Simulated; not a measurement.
# How the atoms of AlAs vibrate

AlAs in the hexagonal space group P6₃mc; a = 3.971 Å and c = 6.529 Å. The arrows show how the atoms move in three of the vibrations at the zone centre; half a period later all arrows turn round. Modes computed with LDA by linear response (a plane-wave cutoff of 420 eV and 9 × 9 × 4 k-points), at the computed lattice constants.

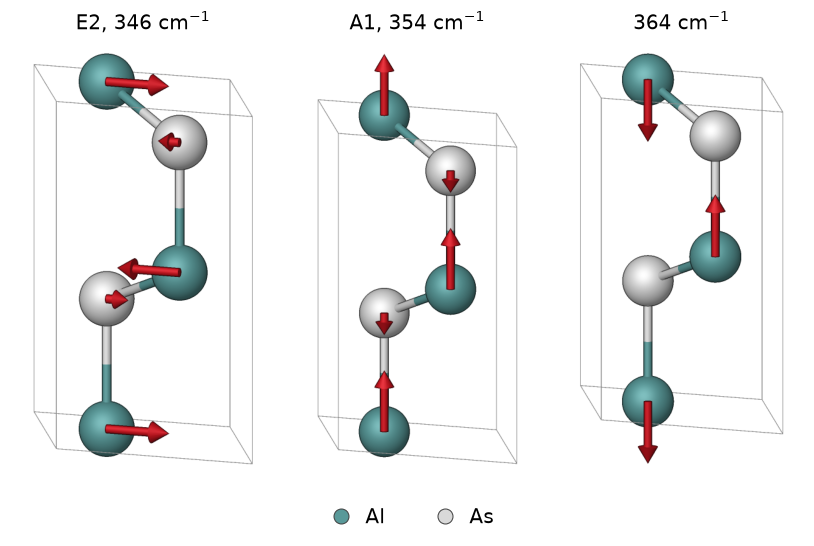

- The E2 mode at 346 cm⁻¹ is twofold, so the motion can also point elsewhere; in it Al has 75 % of the kinetic energy. It absorbs no infrared light.
- The A1 mode at 354 cm⁻¹: Al has 74 % of the kinetic energy. It absorbs infrared light.
- The mode at 364 cm⁻¹: Al has 98 % of the kinetic energy. It absorbs no infrared light.
- For polar vibrations these are the transverse frequencies; the longitudinal partner, which the crystal's own electric field lifts, lies higher.

AlAs normally takes another structure (F4̄3m).

Measured cost: 2.3 min on 2 threads of Arm Neoverse V2, shared host (DFPT phonons, LDA, AlAs, 4 atoms, k-mesh 9×9×4, cutoff 420 eV).
